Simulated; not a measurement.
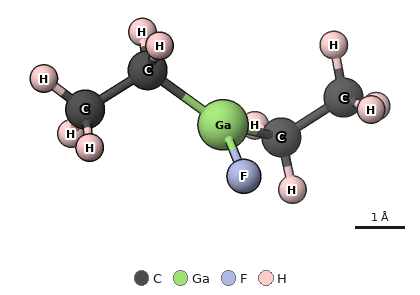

**Figure 1.** The starting structure (ball-and-stick view, seen at a tilt). Sticks mark near contacts. Bond lengths as drawn: C–C 1.54 Å, C–Ga 1.98 Å, C–H 1.11 Å and F–Ga 1.79 Å.

# Geometry relaxation, with input and output: C4H10FGa (part 1 of 3)

- system: C4H10FGa, SMILES C[CH2][Ga]([F])[CH2]C
- method: RKS PBE0-D4/def2-TZVP

The geometry: PBE-D4/def2-SVP start. Figures and captions count atoms from 1; the log counts them from 0 in places.

**What the program printed**
```
Functional definition: PBE0
  name "PBE0"
  cite "Adamo & Barone, J. Chem. Phys. 110, 6158 (1999) doi:10.1063/1.478522"
  cite "Perdew, Burke & Ernzerhof, Phys. Rev. Lett. 77, 3865 (1996) doi:10.1103/PhysRevLett.77.3865"
  parent pbe
  parameter a = 0.25
  parameter kappa = 0.804
  parameter beta = 0.06672455060314922
  exchange = (1 - a)*pbe_x(kappa = kappa, mu = beta*pi^2/3) + a*exact_x
  correlation = pbe_c(beta = beta)
1729 factors; their error is unknown
mean field evaluation 1: about -59379.2295 eV, gradient 8.8e1 eV
mean field evaluation 2: about -59366.0921 eV, gradient 1.2e2 eV
mean field evaluation 4: about -59395.2470 eV, gradient 6.9e0 eV
mean field evaluation 8: about -59395.5011 eV, gradient 5.1e-1 eV
mean field evaluation 16: about -59395.5014 eV, gradient 3.7e-5 eV
mean field -59395.50143995 eV, -2182.7444182013 hartree, gradient 3.7e-5 eV, S^2 0.000000; 0 other end points of the search recorded, 0 dependent functions left out
the calculation of the forces begins
reference -59395.50147850 eV, -2182.7444196180 hartree; 37, 37 occupied and 226, 226 virtual orbitals, 1729 factors
relax step   1: F+E_penalty+E_count = -59395.76272114 eV  Δ(F+E_penalty+E_count) = +0.000e0 eV  max|allowed force component| = 5.140e-1 eV/Å  Δτ_max = 0.0000 Å  (29 SCF iters, accepted)
these checks for a lower state are left out or cut short: starts, cluster_reference, orbital_swaps, neighbouring_geometries, increment
1729 factors; their error is unknown
mean field -59395.55462322 eV, -2182.7463726503 hartree, gradient 1.0e-5 eV, S^2 0.000000; 0 other end points of the search recorded, 0 dependent functions left out
[... from here on the field's lines of each further geometry are left out, up to the last ...]
relax step   2: F+E_penalty+E_count = -59395.81702404 eV  Δ(F+E_penalty+E_count) = -5.430e-2 eV  max|allowed force component| = 1.493e-1 eV/Å  Δτ_max = 0.0263 Å  (32 SCF iters, accepted)
relax step   3: F+E_penalty+E_count = -59395.82248998 eV  Δ(F+E_penalty+E_count) = -5.466e-3 eV  max|allowed force component| = 3.982e-2 eV/Å  Δτ_max = 0.0280 Å  (31 SCF iters, accepted)
relax step   4: F+E_penalty+E_count = -59395.82363462 eV  Δ(F+E_penalty+E_count) = -1.145e-3 eV  max|allowed force component| = 4.197e-2 eV/Å  Δτ_max = 0.0413 Å  (32 SCF iters, accepted)
relax step   5: F+E_penalty+E_count = -59395.82491680 eV  Δ(F+E_penalty+E_count) = -1.282e-3 eV  max|allowed force component| = 1.097e-1 eV/Å  Δτ_max = 0.1143 Å  (30 SCF iters, accepted)
relax step   6: F+E_penalty+E_count = -59395.82678879 eV  Δ(F+E_penalty+E_count) = -1.872e-3 eV  max|allowed force component| = 1.090e-1 eV/Å  Δτ_max = 0.0281 Å  (32 SCF iters, accepted)
relax step   7: F+E_penalty+E_count = -59395.82958749 eV  Δ(F+E_penalty+E_count) = -2.799e-3 eV  max|allowed force component| = 9.060e-2 eV/Å  Δτ_max = 0.1176 Å  (31 SCF iters, accepted)
relax step   8: F+E_penalty+E_count = -59395.82917159 eV  Δ(F+E_penalty+E_count) = +4.159e-4 eV  max|allowed force component| = 1.578e-1 eV/Å  Δτ_max = 0.1319 Å  (30 SCF iters, rejected (line search))
relax step   9: F+E_penalty+E_count = -59395.83237195 eV  Δ(F+E_penalty+E_count) = -2.784e-3 eV  max|allowed force component| = 9.180e-2 eV/Å  Δτ_max = 0.0647 Å  (30 SCF iters, accepted)
relax step  10: F+E_penalty+E_count = -59395.83455309 eV  Δ(F+E_penalty+E_count) = -2.181e-3 eV  max|allowed force component| = 8.061e-2 eV/Å  Δτ_max = 0.0977 Å  (31 SCF iters, accepted)
relax step  11: F+E_penalty+E_count = -59395.83620091 eV  Δ(F+E_penalty+E_count) = -1.648e-3 eV  max|allowed force component| = 1.097e-1 eV/Å  Δτ_max = 0.0976 Å  (30 SCF iters, accepted)
relax step  12: F+E_penalty+E_count = -59395.83814827 eV  Δ(F+E_penalty+E_count) = -1.947e-3 eV  max|allowed force component| = 7.673e-2 eV/Å  Δτ_max = 0.0318 Å  (32 SCF iters, accepted)
relax step  13: F+E_penalty+E_count = -59395.84131106 eV  Δ(F+E_penalty+E_count) = -3.163e-3 eV  max|allowed force component| = 1.071e-1 eV/Å  Δτ_max = 0.1090 Å  (32 SCF iters, accepted)
relax step  14: F+E_penalty+E_count = -59395.83667044 eV  Δ(F+E_penalty+E_count) = +4.641e-3 eV  max|allowed force component| = 2.433e-1 eV/Å  Δτ_max = 0.1950 Å  (29 SCF iters, rejected (line search))
relax step  15: F+E_penalty+E_count = -59395.77226415 eV  Δ(F+E_penalty+E_count) = +6.905e-2 eV  max|allowed force component| = 9.330e-1 eV/Å  Δτ_max = 0.0975 Å  (30 SCF iters, rejected (line search))
relax step  16: F+E_penalty+E_count = -59395.84406859 eV  Δ(F+E_penalty+E_count) = -2.758e-3 eV  max|allowed force component| = 2.804e-2 eV/Å  Δτ_max = 0.0487 Å  (30 SCF iters, accepted)
relax step  17: F+E_penalty+E_count = -59395.84719568 eV  Δ(F+E_penalty+E_count) = -3.127e-3 eV  max|allowed force component| = 6.397e-2 eV/Å  Δτ_max = 0.0980 Å  (30 SCF iters, accepted)
relax step  18: F+E_penalty+E_count = -59395.84428177 eV  Δ(F+E_penalty+E_count) = +2.914e-3 eV  max|allowed force component| = 1.767e-1 eV/Å  Δτ_max = 0.1464 Å  (29 SCF iters, rejected (line search))
relax step  19: F+E_penalty+E_count = -59395.83712115 eV  Δ(F+E_penalty+E_count) = +1.007e-2 eV  max|allowed force component| = 3.145e-1 eV/Å  Δτ_max = 0.0730 Å  (30 SCF iters, rejected (line search))
relax step  20: F+E_penalty+E_count = -59395.84889213 eV  Δ(F+E_penalty+E_count) = -1.696e-3 eV  max|allowed force component| = 1.536e-2 eV/Å  Δτ_max = 0.0364 Å  (30 SCF iters, accepted)
relax step  21: F+E_penalty+E_count = -59395.85135205 eV  Δ(F+E_penalty+E_count) = -2.460e-3 eV  max|allowed force component| = 3.187e-2 eV/Å  Δτ_max = 0.0748 Å  (30 SCF iters, accepted)
relax step  22: F+E_penalty+E_count = -59395.85353539 eV  Δ(F+E_penalty+E_count) = -2.183e-3 eV  max|allowed force component| = 9.067e-2 eV/Å  Δτ_max = 0.1097 Å  (31 SCF iters, accepted)
relax step  23: F+E_penalty+E_count = -59395.85526804 eV  Δ(F+E_penalty+E_count) = -1.733e-3 eV  max|allowed force component| = 7.257e-2 eV/Å  Δτ_max = 0.0417 Å  (30 SCF iters, accepted)
relax step  24: F+E_penalty+E_count = -59395.85853888 eV  Δ(F+E_penalty+E_count) = -3.271e-3 eV  max|allowed force component| = 5.170e-2 eV/Å  Δτ_max = 0.0955 Å  (31 SCF iters, accepted)
relax step  25: F+E_penalty+E_count = -59395.85907641 eV  Δ(F+E_penalty+E_count) = -5.375e-4 eV  max|allowed force component| = 9.611e-2 eV/Å  Δτ_max = 0.1179 Å  (29 SCF iters, accepted)
relax step  26: F+E_penalty+E_count = -59395.86053696 eV  Δ(F+E_penalty+E_count) = -1.461e-3 eV  max|allowed force component| = 7.671e-2 eV/Å  Δτ_max = 0.0246 Å  (31 SCF iters, accepted)
relax step  27: F+E_penalty+E_count = -59395.86200505 eV  Δ(F+E_penalty+E_count) = -1.468e-3 eV  max|allowed force component| = 3.450e-2 eV/Å  Δτ_max = 0.0144 Å  (32 SCF iters, accepted)
relax step  28: F+E_penalty+E_count = -59395.86292869 eV  Δ(F+E_penalty+E_count) = -9.236e-4 eV  max|allowed force component| = 3.521e-2 eV/Å  Δτ_max = 0.0418 Å  (31 SCF iters, accepted)
relax step  29: F+E_penalty+E_count = -59395.86082552 eV  Δ(F+E_penalty+E_count) = +2.103e-3 eV  max|allowed force component| = 1.495e-1 eV/Å  Δτ_max = 0.1560 Å  (30 SCF iters, rejected (line search))
relax step  30: F+E_penalty+E_count = -59395.84452597 eV  Δ(F+E_penalty+E_count) = +1.840e-2 eV  max|allowed force component| = 5.658e-1 eV/Å  Δτ_max = 0.0339 Å  (31 SCF iters, rejected (line search))
relax step  31: F+E_penalty+E_count = -59395.86325115 eV  Δ(F+E_penalty+E_count) = -3.225e-4 eV  max|allowed force component| = 2.517e-2 eV/Å  Δτ_max = 0.0169 Å  (31 SCF iters, accepted)
relax step  32: F+E_penalty+E_count = -59395.86439739 eV  Δ(F+E_penalty+E_count) = -1.146e-3 eV  max|allowed force component| = 4.547e-2 eV/Å  Δτ_max = 0.0979 Å  (31 SCF iters, accepted)
relax step  33: F+E_penalty+E_count = -59395.86489553 eV  Δ(F+E_penalty+E_count) = -4.981e-4 eV  max|allowed force component| = 4.409e-2 eV/Å  Δτ_max = 0.0419 Å  (31 SCF iters, accepted)
relax step  34: F+E_penalty+E_count = -59395.86522808 eV  Δ(F+E_penalty+E_count) = -3.326e-4 eV  max|allowed force component| = 6.416e-2 eV/Å  Δτ_max = 0.0793 Å  (31 SCF iters, accepted)
relax step  35: F+E_penalty+E_count = -59395.86601429 eV  Δ(F+E_penalty+E_count) = -7.862e-4 eV  max|allowed force component| = 3.239e-2 eV/Å  Δτ_max = 0.0090 Å  (32 SCF iters, accepted)
relax step  36: F+E_penalty+E_count = -59395.86627401 eV  Δ(F+E_penalty+E_count) = -2.597e-4 eV  max|allowed force component| = 4.794e-3 eV/Å  Δτ_max = 0.0138 Å  (32 SCF iters, accepted)
relax step  37: F+E_penalty+E_count = -59395.86650116 eV  Δ(F+E_penalty+E_count) = -2.272e-4 eV  max|allowed force component| = 1.416e-2 eV/Å  Δτ_max = 0.0339 Å  (30 SCF iters, accepted)
relax step  38: F+E_penalty+E_count = -59395.86602168 eV  Δ(F+E_penalty+E_count) = +4.795e-4 eV  max|allowed force component| = 8.336e-2 eV/Å  Δτ_max = 0.0935 Å  (30 SCF iters, rejected (line search))
relax step  39: F+E_penalty+E_count = -59395.86673364 eV  Δ(F+E_penalty+E_count) = -2.325e-4 eV  max|allowed force component| = 1.668e-2 eV/Å  Δτ_max = 0.0443 Å  (31 SCF iters, accepted)
relax step  40: F+E_penalty+E_count = -59395.86679383 eV  Δ(F+E_penalty+E_count) = -6.019e-5 eV  max|allowed force component| = 3.340e-2 eV/Å  Δτ_max = 0.0389 Å  (31 SCF iters, accepted)
relax step  41: F+E_penalty+E_count = -59395.86691646 eV  Δ(F+E_penalty+E_count) = -1.226e-4 eV  max|allowed force component| = 1.778e-2 eV/Å  Δτ_max = 0.0032 Å  (32 SCF iters, accepted)
relax step  42: F+E_penalty+E_count = -59395.86703782 eV  Δ(F+E_penalty+E_count) = -1.214e-4 eV  max|allowed force component| = 7.654e-3 eV/Å  Δτ_max = 0.0243 Å  (32 SCF iters, accepted)
relax step  43: F+E_penalty+E_count = -59395.86692080 eV  Δ(F+E_penalty+E_count) = +1.170e-4 eV  max|allowed force component| = 4.545e-2 eV/Å  Δτ_max = 0.0703 Å  (30 SCF iters, rejected (line search))
relax step  44: F+E_penalty+E_count = -59395.86713180 eV  Δ(F+E_penalty+E_count) = -9.397e-5 eV  max|allowed force component| = 6.662e-3 eV/Å  Δτ_max = 0.0336 Å  (30 SCF iters, accepted)
relax step  45: F+E_penalty+E_count = -59395.86711836 eV  Δ(F+E_penalty+E_count) = +1.344e-5 eV  max|allowed force component| = 2.523e-2 eV/Å  Δτ_max = 0.0542 Å  (30 SCF iters, rejected (line search))
relax step  46: F+E_penalty+E_count = -59395.86719202 eV  Δ(F+E_penalty+E_count) = -6.023e-5 eV  max|allowed force component| = 7.086e-3 eV/Å  Δτ_max = 0.0267 Å  (30 SCF iters, accepted)
relax step  47: F+E_penalty+E_count = -59395.86715279 eV  Δ(F+E_penalty+E_count) = +3.924e-5 eV  max|allowed force component| = 2.570e-2 eV/Å  Δτ_max = 0.0441 Å  (31 SCF iters, rejected (line search))
relax step  48: F+E_penalty+E_count = -59395.86723132 eV  Δ(F+E_penalty+E_count) = -3.930e-5 eV  max|allowed force component| = 7.415e-3 eV/Å  Δτ_max = 0.0216 Å  (31 SCF iters, accepted)
relax step  49: F+E_penalty+E_count = -59395.86724115 eV  Δ(F+E_penalty+E_count) = -9.832e-6 eV  max|allowed force component| = 1.252e-2 eV/Å  Δτ_max = 0.0239 Å  (31 SCF iters, accepted)
relax step  50: F+E_penalty+E_count = -59395.86723279 eV  Δ(F+E_penalty+E_count) = +8.363e-6 eV  max|allowed force component| = 2.019e-2 eV/Å  Δτ_max = 0.0271 Å  (31 SCF iters, rejected (line search))
relax step  51: F+E_penalty+E_count = -59395.86727528 eV  Δ(F+E_penalty+E_count) = -3.413e-5 eV  max|allowed force component| = 3.514e-3 eV/Å  Δτ_max = 0.0079 Å  (33 SCF iters, accepted)
relax step  52: F+E_penalty+E_count = -59395.86728543 eV  Δ(F+E_penalty+E_count) = -1.015e-5 eV  max|allowed force component| = 5.123e-3 eV/Å  Δτ_max = 0.0109 Å  (32 SCF iters, accepted)
relax step  53: F+E_penalty+E_count = -59395.86729797 eV  Δ(F+E_penalty+E_count) = -1.254e-5 eV  max|allowed force component| = 7.798e-3 eV/Å  Δτ_max = 0.0189 Å  (32 SCF iters, accepted)
relax step  54: F+E_penalty+E_count = -59395.86730607 eV  Δ(F+E_penalty+E_count) = -8.097e-6 eV  max|allowed force component| = 6.982e-3 eV/Å  Δτ_max = 0.0074 Å  (32 SCF iters, accepted)
relax step  55: F+E_penalty+E_count = -59395.86732473 eV  Δ(F+E_penalty+E_count) = -1.866e-5 eV  max|allowed force component| = 4.420e-3 eV/Å  Δτ_max = 0.0190 Å  (31 SCF iters, accepted)
relax step  56: F+E_penalty+E_count = -59395.86733671 eV  Δ(F+E_penalty+E_count) = -1.199e-5 eV  max|allowed force component| = 5.842e-3 eV/Å  Δτ_max = 0.0234 Å  (32 SCF iters, accepted)
relax step  57: F+E_penalty+E_count = -59395.86733971 eV  Δ(F+E_penalty+E_count) = -2.992e-6 eV  max|allowed force component| = 6.602e-3 eV/Å  Δτ_max = 0.0075 Å  (32 SCF iters, accepted)
relax step  58: F+E_penalty+E_count = -59395.86734167 eV  Δ(F+E_penalty+E_count) = -1.960e-6 eV  max|allowed force component| = 8.401e-3 eV/Å  Δτ_max = 0.0153 Å  (31 SCF iters, accepted)
relax step  59: F+E_penalty+E_count = -59395.86735134 eV  Δ(F+E_penalty+E_count) = -9.673e-6 eV  max|allowed force component| = 6.730e-3 eV/Å  Δτ_max = 0.0117 Å  (33 SCF iters, accepted)
the calculation of the forces begins
reference -59395.60237011 eV, -2182.7481273162 hartree; 37, 37 occupied and 226, 226 virtual orbitals, 1729 factors
relax step  60: F+E_penalty+E_count = -59395.86735747 eV  Δ(F+E_penalty+E_count) = -6.129e-6 eV  max|allowed force component| = 4.545e-3 eV/Å  Δτ_max = 0.0017 Å  (32 SCF iters, accepted)
1729 factors; their error is unknown
mean field evaluation 448: about -59395.6023 eV, gradient 4.6e-3 eV
```

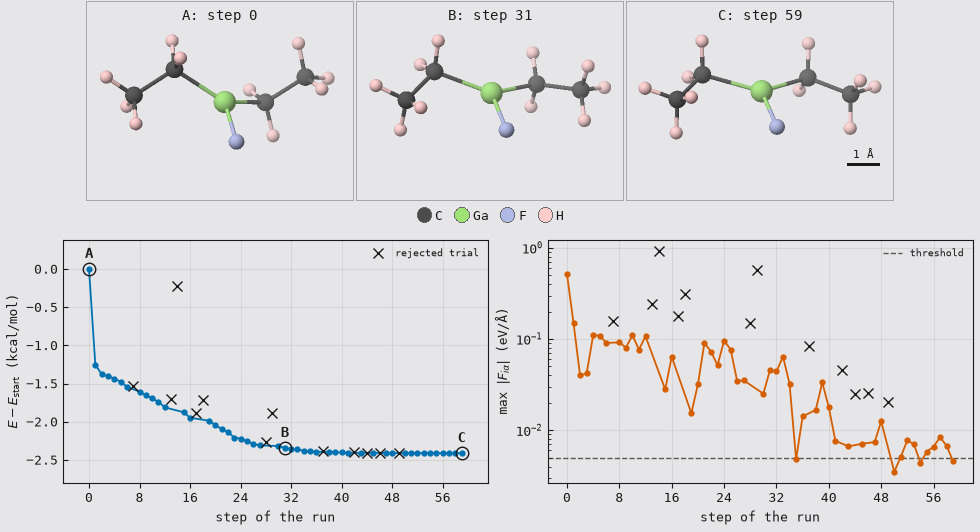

**Figure 2.** Frames of the relaxation (ball-and-stick view, seen at a tilt) above the curves, on which the letters mark them (the first geometry is step 0 here and step 1 in the log).

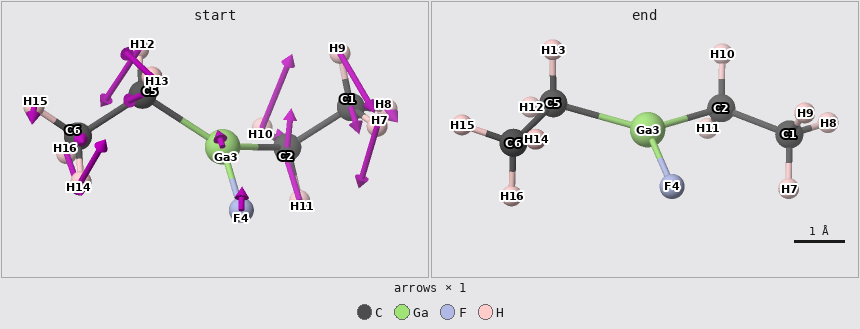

**Figure 3.** Before (left) and after (right) the relaxation, at one scale (ball-and-stick view, seen at a tilt). The pink arrows give the displacements, at true length. The largest move after the best rigid fit is that of H10, 1.79 Å. By element the largest moves are H 1.79 Å, C 0.79 Å, F 0.51 Å, Ga 0.44 Å. Among the contacts that change: C1–H7 1.110 → 1.092 Å, C2–Ga3 1.983 → 1.967 Å, Ga3–F4 1.794 → 1.778 Å, C2–H10 1.111 → 1.096 Å. Over 59 geometry steps the energy falls by 2.41 kcal/mol. Largest force component: 0.51 eV/Å at the start, 0.0045 eV/Å at the end. The line search rejected the trial steps at points 7, 13, 14, 17, 18, 28, 29, 37 and more (counted from 0) and went back. (Atoms are counted from 1 in the order of the input.)

```
mean field -59395.60233167 eV, -2182.7481259037 hartree, gradient 9.7e-6 eV, S^2 0.000000; 1 other end points of the search recorded, 0 dependent functions left out
the calculation of the forces begins
reference -59395.60237011 eV, -2182.7481273162 hartree; 37, 37 occupied and 226, 226 virtual orbitals, 1729 factors
Total energy: -59395.86739591 eV, -2182.7578668346 hartree
Atom 0 at    -1.300378     2.140426    -1.567080 Å, force    -0.000454    -0.002344     0.002224 eV/Å
Atom 1 at    -1.538207     1.036985    -0.542410 Å, force     0.000910     0.000620    -0.001813 eV/Å
Atom 2 at     0.071459     0.019951    -0.050193 Å, force     0.000500     0.001994     0.000589 eV/Å
Atom 3 at     1.466388     0.419384    -1.078627 Å, force    -0.001056    -0.000654     0.000241 eV/Å
Atom 4 at     0.506113    -1.332627     1.309602 Å, force     0.003978    -0.002421    -0.000912 eV/Å
Atom 5 at     1.876660    -1.979295     1.142670 Å, force    -0.004545     0.002472    -0.000045 eV/Å
Atom 6 at    -0.864041     1.747353    -2.487264 Å, force    -0.000275     0.000054    -0.000045 eV/Å
Atom 7 at    -2.232698     2.648919    -1.830154 Å, force     0.000309     0.000294    -0.000295 eV/Å
Atom 8 at    -0.608057     2.896828    -1.191250 Å, force    -0.000213    -0.000030     0.000075 eV/Å
Atom 9 at    -1.976867     1.438891     0.377472 Å, force     0.000456    -0.000190    -0.000153 eV/Å
Atom 10 at    -2.270834     0.311165    -0.914984 Å, force     0.000131     0.000459    -0.000097 eV/Å
Atom 11 at    -0.290109    -2.085018     1.303081 Å, force     0.000719     0.000158     0.000016 eV/Å
Atom 12 at     0.425054    -0.839084     2.285444 Å, force     0.000075    -0.000098    -0.000899 eV/Å
Atom 13 at     2.675543    -1.235374     1.148519 Å, force    -0.000846    -0.000503     0.000270 eV/Å
Atom 14 at     2.080856    -2.695160     1.944429 Å, force     0.000525    -0.000121    -0.000174 eV/Å
Atom 15 at     1.956222    -2.515841     0.194744 Å, force    -0.000214     0.000310     0.001019 eV/Å
Dipole moment:    -0.450944    -0.129168     0.332440 e Å
```

**Trajectory as extended XYZ (Å, eV, eV/Å), 30 of the 60 frames kept, from step=1 to step=60**
```
16
Properties=species:S:1:pos:R:3:forces:R:3 step=1 energy=-59395.76272
C    -1.5465    2.1762   -1.0180   -0.0739   0.3320   0.0045
C    -1.3563    0.6548   -1.1446   -0.1859  -0.2046  -0.1271
Ga    0.3638    0.0346   -0.3772    0.1221  -0.0063  -0.1232
F     1.7113    0.1887   -1.5517   -0.2496  -0.0303   0.2226
C     0.9963   -0.7130    1.3468    0.0233   0.2026   0.2501
C     1.4369   -2.1821    1.2294    0.1063  -0.3135  -0.0045
H    -0.7330    2.7385   -1.5220   -0.3907  -0.3052   0.2400
H    -2.5025    2.5089   -1.4765    0.4686  -0.1891   0.2181
H    -1.5677    2.5091    0.0414    0.0154  -0.1856  -0.5083
H    -2.1889    0.1104   -0.6501    0.3882   0.3012  -0.2440
H    -1.3546    0.3475   -2.2119   -0.0195   0.1839   0.5140
H     0.2021   -0.5913    2.1137    0.4051  -0.0978  -0.3662
H     1.8501   -0.0747    1.6632   -0.4056  -0.3531  -0.1290
H     2.2367   -2.3133    0.4712   -0.4071   0.1037   0.3719
H     1.8331   -2.5697    2.1926   -0.2031   0.2179  -0.4647
H     0.5963   -2.8472    0.9379    0.4063   0.3442   0.1457
```
